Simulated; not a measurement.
# MgZnO2: the cost of one run

Method: DFT PBEsol, scalar-relativistic, plane waves, PAW.

**1. The starting structure**

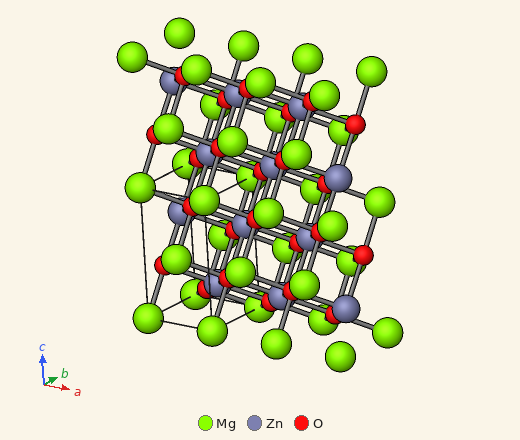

The starting structure, seen slightly off an axis (magnesium green, zinc blue, oxygen red). 3×1×2 cells are drawn. Atoms on the faces are drawn again on the opposite ones.

Structure file:

```
Mg Zn O
1.0
     3.00581    0.00000    0.00000
    -1.50290    0.86770    4.86959
     0.00000   -5.20621    0.00000
Mg Zn O
2 2 4
Direct
  0.50000 0.00000 0.50000
  0.00000 0.00000 0.00000
  0.25000 0.50000 0.75000
  0.75000 0.50000 0.25000
  0.87811 0.75623 0.62604
  0.37811 0.75623 0.12604
  0.62189 0.24377 0.87396
  0.12189 0.24377 0.37396
```

It goes back to an entry of the Materials Project.

It is built from the cell relaxed beforehand with the same method (9.53 Å³/atom).

**2. The reference: the undisturbed cell on the scan's mesh**

input.yaml reads:

```yaml
crystal:
  lattice:
    - [3.005806162, 0.0, 0.0]
    - [-1.502903081, 0.8677014984, 4.869593158]
    - [0.0, -5.2062089903, 0.0]
  atoms:
    - { symbol: Mg, position: [0.5, 0.0, 0.5] }
    - { symbol: Mg, position: [0.0, 0.0, 0.0] }
    - { symbol: Zn, position: [0.25, 0.5, 0.75] }
    - { symbol: Zn, position: [0.75, 0.5, 0.25] }
    - { symbol: O, position: [0.8781130146, 0.7562260292, 0.6260376715] }
    - { symbol: O, position: [0.3781130146, 0.7562260292, 0.1260376715] }
    - { symbol: O, position: [0.6218869854, 0.2437739708, 0.8739623285] }
    - { symbol: O, position: [0.1218869854, 0.2437739708, 0.3739623285] }
basis:
  ecutwfc: 420
kpoints:
  mp_grid: { grid: [8, 8, 4] }
hamiltonian:
  xc: pbesol
scf:
  occupations: { method: gaussian, width: 0.05 }
output:
  forces: true
  stress: true
  eigenvalues: true
  write_density: true
  write_potential: true
  elf: true
  volumetric_format: npy
```

Started as:

```
$ dft run input.yaml --threads 1 --pin off --max-ram 2560MiB --backend cpu --events-out ev --progress --plain --runs-dir out
```

**Question.** How long does this run take on 1 thread of Intel Xeon Platinum 8375C at 2.90GHz (Ice Lake), shared host, and how much memory does it need?

About 13 s, with a peak of 0.51 GiB.
